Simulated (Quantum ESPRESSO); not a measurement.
# TaS2 (P6_3/mmc): functionals and potentials for phonons

Aim: how far do the phonons of TaS2 (P6_3/mmc) hang on the functional and the potentials?

Program: Quantum ESPRESSO 7.5. Level of theory: DFT LDA, scalar-relativistic, plane waves, PseudoDojo norm-conserving pseudopotentials. Results are calculated unless marked as measured.

## Step 1: Starting point

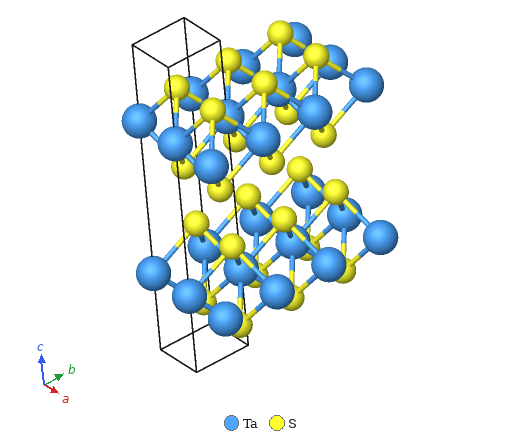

Start, viewed slightly off an axis; tantalum blue, sulfur yellow. 2×3×1 cells are drawn. Bonds to atoms that aren't drawn are left out. Some periodic images of atoms are drawn too.

## Step 2: A first look

Before anything dear is run, a loose run with smearing shows whether this is a metal and how far the cell is from rest.

probe.in

```
&CONTROL
  calculation = 'scf'
  prefix      = 'x'
  outdir      = './tmp'
  pseudo_dir  = './pseudo'
  tprnfor     = .true.
  tstress     = .true.
  verbosity   = 'high'
/
&SYSTEM
  ibrav       = 4
  celldm(1)   = 6.26255238
  celldm(3)   = 3.65027158
  nat         = 6
  ntyp        = 2
  ecutwfc     = 58.0
  occupations = 'smearing'
  smearing    = 'gaussian'
  degauss     = 0.01
/
&ELECTRONS
  conv_thr         = 1.0d-07
  mixing_beta      = 0.7
  electron_maxstep = 100
/
ATOMIC_SPECIES
 Ta    180.9479  Ta.upf
 S      32.0600  S.upf
ATOMIC_POSITIONS crystal
 Ta     0.000000000   0.000000000   0.250000000
 Ta     0.000000000   0.000000000   0.750000000
 S      0.333333330   0.666666670   0.121200000
 S      0.666666670   0.333333330   0.621200000
 S      0.333333330   0.666666670   0.378800000
 S      0.666666670   0.333333330   0.878800000
K_POINTS automatic
 6 6 2 0 0 0
```

Launch:

```bash
$ OMP_NUM_THREADS=1 mpirun -n 8 pw.x -nk 8 -in probe.in > probe.out
```

The program printed:

```text
[banners, grids, parts of the stress and lines that vanish by symmetry left out]
Program PWSCF v.7.5
     bravais-lattice index     =            4
     lattice parameter (alat)  =       6.2626  a.u.
[...]
kinetic-energy cutoff     =      58.0000  Ry
     charge density cutoff     =     232.0000  Ry
     scf convergence threshold =      1.0E-07
[...]
Exchange-correlation= SLA  PW   NOGX NOGC
                           (   1   4   0   0   0   0   0)
[...]
24 Sym. Ops., with inversion, found (12 have fractional translation)
[...]
(     0          1          0      )
                  (     0          0          1      )
[...]
(  0.0000000  1.0000000  0.0000000 )
                  (  0.0000000  0.0000000  1.0000000 )
[...]
(     0         -1          0      )       (  0.0000000 )
[...]
number of k points=    14  Gaussian smearing, width (Ry)=  0.0100
[...]
End of self-consistent calculation
[...]
the Fermi energy is     9.4239 ev
!    total energy              =    -349.61874984 Ry
[...]
convergence has been achieved in  10 iterations
[...]
atom    1 type  1   force =    -0.00000000   -0.00000000    0.00000000
     atom    2 type  1   force =     0.00000000    0.00000000    0.00000000
     atom    3 type  2   force =     0.00000000    0.00000000    0.01186296
     atom    4 type  2   force =     0.00000000    0.00000000    0.01186296
     atom    5 type  2   force =     0.00000000    0.00000000   -0.01186296
     atom    6 type  2   force =    -0.00000000    0.00000000   -0.01186296
[...]
Total force =     0.023726     Total SCF correction =     0.000511
[...]
total   stress  (Ry/bohr**3)                   (kbar)     P=      -49.17
[...]
XML data file, charge density, pseudopotentials, collected wavefunctions

   JOB DONE.
```

Elapsed: 7.5 s, on 8 MPI ranks of Arm Neoverse V2, shared host.

This step gave:

```yaml
volume_per_atom: 19.18 Å³
pressure: -4.917 GPa
gap_on_the_k_mesh: 0 eV
```

No gap opens on this mesh, so smearing is kept; the start stands at -4.9 GPa.

## Step 3: Relaxation

The relaxation runs at a cutoff a fifth above that of the response, since stress converges more slowly with the basis than frequencies do. Forces and stress are brought to rest with tight thresholds.

relax.in

```
&CONTROL
  calculation   = 'vc-relax'
  prefix        = 'x'
  outdir        = './tmp'
  pseudo_dir    = './pseudo'
  tprnfor       = .true.
  tstress       = .true.
  forc_conv_thr = 2.0d-05
  etot_conv_thr = 1.0d-07
  nstep         = 40
/
&SYSTEM
  ibrav       = 4
  celldm(1)   = 6.26255238
  celldm(3)   = 3.65027158
  nat         = 6
  ntyp        = 2
  ecutwfc     = 70
  occupations = 'smearing'
  smearing    = 'mv'
  degauss     = 0.02
/
&ELECTRONS
  conv_thr         = 1.0d-11
  mixing_beta      = 0.7
  electron_maxstep = 100
/
&IONS
/
&CELL
  press_conv_thr = 0.2
/
ATOMIC_SPECIES
 Ta    180.9479  Ta.upf
 S      32.0600  S.upf
ATOMIC_POSITIONS crystal
 Ta     0.000000000   0.000000000   0.250000000
 Ta     0.000000000   0.000000000   0.750000000
 S      0.333333330   0.666666670   0.121200000
 S      0.666666670   0.333333330   0.621200000
 S      0.333333330   0.666666670   0.378800000
 S      0.666666670   0.333333330   0.878800000
K_POINTS automatic
 12 12 4 0 0 0
```

Launch:

```bash
$ OMP_NUM_THREADS=1 mpirun -n 8 pw.x -nk 8 -in relax.in > relax.out
```

The program printed:

```text
[banners, grids, parts of the stress and lines that vanish by symmetry left out]
[banner, memory and clock lines left out]
Program PWSCF v.7.5

[...]
kinetic-energy cutoff     =      70.0000  Ry
     charge density cutoff     =     280.0000  Ry
     scf convergence threshold =      1.0E-11
[...]
energy convergence thresh.=      1.0E-07
     force convergence thresh. =      2.0E-05
     press convergence thresh. =      2.0E-01
     Exchange-correlation= SLA  PW   NOGX NOGC
                           (   1   4   0   0   0   0   0)
[...]
24 Sym. Ops., with inversion, found (12 have fractional translation)
[...]
number of k points=    57  Marzari-Vanderbilt smearing, width (Ry)=  0.0200
[...]
End of self-consistent calculation
[...]
the Fermi energy is     9.4552 ev
!    total energy              =    -349.61775716 Ry
[...]
convergence has been achieved in  16 iterations
[...]
atom    1 type  1   force =     0.00000000   -0.00000000   -0.00000000
     atom    2 type  1   force =    -0.00000000    0.00000000    0.00000000
     atom    3 type  2   force =    -0.00000000   -0.00000000    0.01333322
     atom    4 type  2   force =    -0.00000000   -0.00000000    0.01333322
     atom    5 type  2   force =     0.00000000    0.00000000   -0.01333322
     atom    6 type  2   force =     0.00000000    0.00000000   -0.01333322
     Total force =     0.026666     Total SCF correction =     0.000004
[...]
total   stress  (Ry/bohr**3)                   (kbar)     P=      -49.43
[...]
number of bfgs steps    =   0
[...]
CELL_PARAMETERS (alat=  6.26255238)
[...]
ATOMIC_POSITIONS (crystal)
Ta               0.0000000000       -0.0000000000        0.2500000000
Ta               0.0000000000        0.0000000000        0.7500000000
S                0.3333333300        0.6666666700        0.1217832552
S                0.6666666700        0.3333333300        0.6217832552
[...]
New effective cutoffs (rho, wfc):  284.83   71.24
[...]
End of self-consistent calculation
[...]
the Fermi energy is     9.8106 ev
!    total energy              =    -349.62196994 Ry
[...]
convergence has been achieved in  12 iterations
[...]
atom    1 type  1   force =    -0.00000000   -0.00000000    0.00000000
     atom    2 type  1   force =     0.00000000    0.00000000   -0.00000000
     atom    3 type  2   force =    -0.00000000   -0.00000000   -0.00608666
     atom    4 type  2   force =    -0.00000000   -0.00000000   -0.00608666
     atom    5 type  2   force =     0.00000000    0.00000000    0.00608666
     atom    6 type  2   force =    -0.00000000   -0.00000000    0.00608666
     Total force =     0.012173     Total SCF correction =     0.000005
[...]
total   stress  (Ry/bohr**3)                   (kbar)     P=       -9.86
[...]
number of bfgs steps    =   1
[...]
CELL_PARAMETERS (alat=  6.26255238)
[...]
ATOMIC_POSITIONS (crystal)
[...]
New effective cutoffs (rho, wfc):  286.75   71.73
[...]
End of self-consistent calculation
[...]
the Fermi energy is     9.9199 ev
!    total energy              =    -349.62244933 Ry
[...]
convergence has been achieved in   9 iterations
[...]
atom    1 type  1   force =     0.00000000    0.00000000    0.00000000
     atom    2 type  1   force =    -0.00000000   -0.00000000   -0.00000000
[...]
number of bfgs steps    =   9
[...]
CELL_PARAMETERS (alat=  6.26255238)
[...]
ATOMIC_POSITIONS (crystal)
[...]
New effective cutoffs (rho, wfc):  304.59   76.59
[...]
the Fermi energy is    10.6737 ev
!    total energy              =    -349.62434755 Ry
[...]
convergence has been achieved in  10 iterations
[...]
Total force =     0.003047     Total SCF correction =     0.000003
[...]
total   stress  (Ry/bohr**3)                   (kbar)     P=       -1.06
[...]
number of bfgs steps    =  10
[...]
CELL_PARAMETERS (alat=  6.26255238)
[...]
ATOMIC_POSITIONS (crystal)
[...]
New effective cutoffs (rho, wfc):  304.38   76.54
[...]
the Fermi energy is    10.6518 ev
!    total energy              =    -349.62436210 Ry
[...]
convergence has been achieved in   8 iterations
[...]
Total force =     0.000182     Total SCF correction =     0.000000
[...]
total   stress  (Ry/bohr**3)                   (kbar)     P=       -0.22
[...]
number of bfgs steps    =  11
[...]
CELL_PARAMETERS (alat=  6.26255238)
[...]
ATOMIC_POSITIONS (crystal)
[...]
New effective cutoffs (rho, wfc):  304.40   76.55
[...]
End of self-consistent calculation
[...]
the Fermi energy is    10.6534 ev
!    total energy              =    -349.62436218 Ry
[...]
convergence has been achieved in   8 iterations
[...]
atom    5 type  2   force =    -0.00000000   -0.00000000   -0.00000796
     atom    6 type  2   force =    -0.00000000    0.00000000   -0.00000796
     Total force =     0.000016     Total SCF correction =     0.000001
[...]
total   stress  (Ry/bohr**3)                   (kbar)     P=       -0.03
[...]
bfgs converged in  13 scf cycles and  12 bfgs steps
[...]
End of BFGS Geometry Optimization
     Final enthalpy           =    -349.6243621755 Ry
     File ./tmp/x.bfgs deleted, as requested
[...]
CELL_PARAMETERS (alat=  6.26255238)
[...]
ATOMIC_POSITIONS (crystal)
[...]
S                0.3333333300        0.6666666700        0.3840929532
S                0.6666666700        0.3333333300        0.8840929532
[...]
Final scf calculation at the relaxed structure.
[...]
kinetic-energy cutoff     =      70.0000  Ry
     charge density cutoff     =     280.0000  Ry
     scf convergence threshold =      4.5E-13
[...]
press convergence thresh. =      2.0E-01
     Exchange-correlation= SLA  PW   NOGX NOGC
                           (   1   4   0   0   0   0   0)
[...]
24 Sym. Ops., with inversion, found (12 have fractional translation)
[...]
number of k points=    57  Marzari-Vanderbilt smearing, width (Ry)=  0.0200
[...]
c_bands:  3 eigenvalues not converged
     c_bands:  4 eigenvalues not converged
     c_bands:  4 eigenvalues not converged
     c_bands:  2 eigenvalues not converged
     c_bands:  4 eigenvalues not converged
     c_bands:  4 eigenvalues not converged
     c_bands:  1 eigenvalues not converged
     c_bands:  2 eigenvalues not converged
[...]
End of self-consistent calculation
[...]
the Fermi energy is    10.6534 ev
!    total energy              =    -349.62434405 Ry
[...]
convergence has been achieved in  18 iterations
[...]
atom    1 type  1   force =     0.00000000   -0.00000000   -0.00000000
     atom    2 type  1   force =    -0.00000000   -0.00000000    0.00000000
     atom    3 type  2   force =    -0.00000000   -0.00000000    0.00000715
     atom    4 type  2   force =     0.00000000   -0.00000000    0.00000715
     atom    5 type  2   force =     0.00000000    0.00000000   -0.00000715
     atom    6 type  2   force =     0.00000000    0.00000000   -0.00000715
     Total force =     0.000014     Total SCF correction =     0.000001
[...]
total   stress  (Ry/bohr**3)                   (kbar)     P=       -0.05
[...]
XML data file, charge density, pseudopotentials, collected wavefunctions
```

The job ended after 9.3 min (8 MPI ranks; 74 min of CPU time).

The steps of the relaxation:

| step | energy less that of the first step (eV) | largest force (eV/Å) | volume (Å³) |
| --- | --- | --- | --- |
| 1 | 0.0000 | 0.3428 | 115.06 |
| 2 | -0.0573 | 0.1565 | 112.18 |
| 3 | -0.0638 | 0.1849 | 111.35 |
| 4 | -0.0689 | 0.1204 | 110.49 |
| 5 | -0.0709 | 0.0661 | 110.16 |
| 6 | -0.0738 | 0.0145 | 109.71 |
| 7 | -0.0773 | 0.0243 | 109.17 |
| 8 | -0.0817 | 0.0551 | 108.43 |
| 9 | -0.0867 | 0.0747 | 107.41 |
| 10 | -0.0892 | 0.0639 | 106.33 |
| 11 | -0.0897 | 0.0392 | 106.61 |
| 12 | -0.0899 | 0.0023 | 106.74 |
| 13 | -0.0899 | 0.0002 | 106.73 |
| 14 | -0.0896 | 0.0002 | 106.73 |

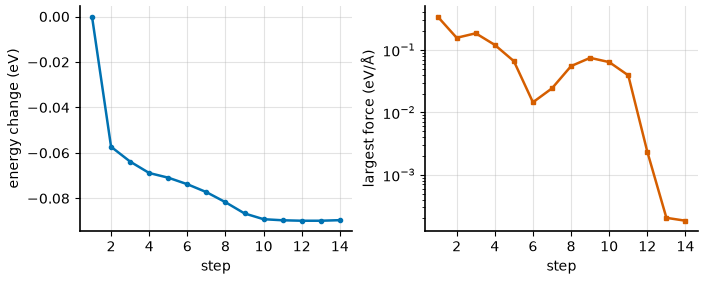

Energy and largest force along the relaxation.

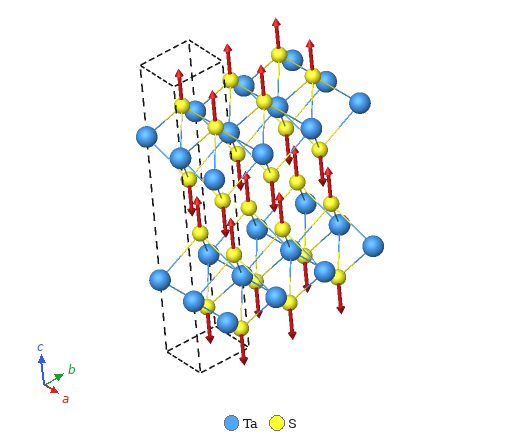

Displacements in the relaxation, exaggerated, measured against the changing cell; the longest in the cell stands for 0.06 Å. Bonds to atoms that aren't drawn are left out. 2×3×1 cells are drawn. Some periodic images of atoms are drawn too.

| conventional cell, symmetrised | before | after | change |
| --- | --- | --- | --- |
| a (Å) | 3.314 | 3.265 | -1.5 % |
| b (Å) | 3.314 | 3.265 | -1.5 % |
| c (Å) | 12.097 | 11.564 | -4.4 % |
| volume (Å³/atom) | 19.18 | 17.79 | -7.2 % |

The atoms that moved most (Å, as changes of fractional coordinates times the final cell):

| atom | dx | dy | dz | length |
| --- | --- | --- | --- | --- |
| S3 | 0.000 | 0.000 | -0.061 | 0.061 |
| S4 | 0.000 | 0.000 | -0.061 | 0.061 |
| S6 | 0.000 | 0.000 | 0.061 | 0.061 |
| S5 | 0.000 | 0.000 | 0.061 | 0.061 |

Final coordinates:

```
CELL_PARAMETERS angstrom
3.26456 0.00000 0.00000
-1.63228 2.82719 0.00000
0.00000 0.00000 11.56365
ATOMIC_POSITIONS crystal
Ta 0.00000 0.00000 0.25000
Ta 0.00000 0.00000 0.75000
S 0.33333 0.66667 0.11591
S 0.66667 0.33333 0.61591
S 0.33333 0.66667 0.38409
S 0.66667 0.33333 0.88409
```

The last row of the table of steps is pw.x's closing run on a basis chosen anew for the final cell, so its energy can jump.

This step gave:

```yaml
volume_per_atom: 17.79 Å³
pressure: -0.005333 GPa
```

The volume changes by -7.2 % from the cell with which this run began.

## Step 4: Self-consistent run for the response

The response is built on this ground state, so it is converged far tighter than an energy would need. Smearing stays on, as the first look found no gap above 0.3 eV.

scf.in

```
&CONTROL
  calculation = 'scf'
  prefix      = 'x'
  outdir      = './tmp'
  pseudo_dir  = './pseudo'
  tprnfor     = .true.
  tstress     = .true.
/
&SYSTEM
  ibrav       = 4
  celldm(1)   = 6.16912044
  celldm(3)   = 3.54217791
  nat         = 6
  ntyp        = 2
  ecutwfc     = 58.0
  occupations = 'smearing'
  smearing    = 'mv'
  degauss     = 0.02
/
&ELECTRONS
  conv_thr         = 1.0d-12
  mixing_beta      = 0.7
  electron_maxstep = 100
/
ATOMIC_SPECIES
 Ta    180.9479  Ta.upf
 S      32.0600  S.upf
ATOMIC_POSITIONS crystal
 Ta     0.000000000   0.000000000   0.250000000
 Ta     0.000000000   0.000000000   0.750000000
 S      0.333333333   0.666666667   0.115907047
 S      0.666666667   0.333333333   0.615907047
 S      0.333333333   0.666666667   0.384092953
 S      0.666666667   0.333333333   0.884092953
K_POINTS automatic
 12 12 4 0 0 0
```

Launch:

```bash
$ OMP_NUM_THREADS=1 mpirun -n 8 pw.x -nk 8 -in scf.in > scf.out
```

The program printed:

```text
[banners, grids, parts of the stress and lines that vanish by symmetry left out]
[banner, memory and clock lines left out]
Program PWSCF v.7.5

[...]
kinetic-energy cutoff     =      58.0000  Ry
     charge density cutoff     =     232.0000  Ry
     scf convergence threshold =      1.0E-12
[...]
Exchange-correlation= SLA  PW   NOGX NOGC
                           (   1   4   0   0   0   0   0)
[...]
24 Sym. Ops., with inversion, found (12 have fractional translation)
[...]
number of k points=    57  Marzari-Vanderbilt smearing, width (Ry)=  0.0200
[...]
c_bands:  2 eigenvalues not converged
[...]
End of self-consistent calculation
[...]
the Fermi energy is    10.6534 ev
!    total energy              =    -349.62425291 Ry
[...]
convergence has been achieved in  18 iterations
[...]
atom    1 type  1   force =     0.00000000   -0.00000000    0.00000000
     atom    2 type  1   force =    -0.00000000    0.00000000    0.00000000
     atom    3 type  2   force =     0.00000000    0.00000000    0.00000069
     atom    4 type  2   force =    -0.00000000   -0.00000000    0.00000069
     atom    5 type  2   force =     0.00000000   -0.00000000   -0.00000069
     atom    6 type  2   force =     0.00000000   -0.00000000   -0.00000069
     Total force =     0.000001     Total SCF correction =     0.000001
[...]
total   stress  (Ry/bohr**3)                   (kbar)     P=       -0.06
[...]
XML data file, charge density, pseudopotentials, collected wavefunctions
```

It took 43 s on 8 MPI ranks.

The cell stands at -0.0053 GPa, close enough for phonons.

(Continued in part 2 of 4.)

[Host names and launcher messages were left out of these logs when they were recorded.]

[Logs are printed without paths, hosts, clocks, repeated set-up lines and the standing remarks that a program may print on its own settings, such as how far it seeks lower states.]

[Hosts, paths, dates, database ids (printed as entryN), source tags and the programs' standing remarks are cut or masked in the printed files.]
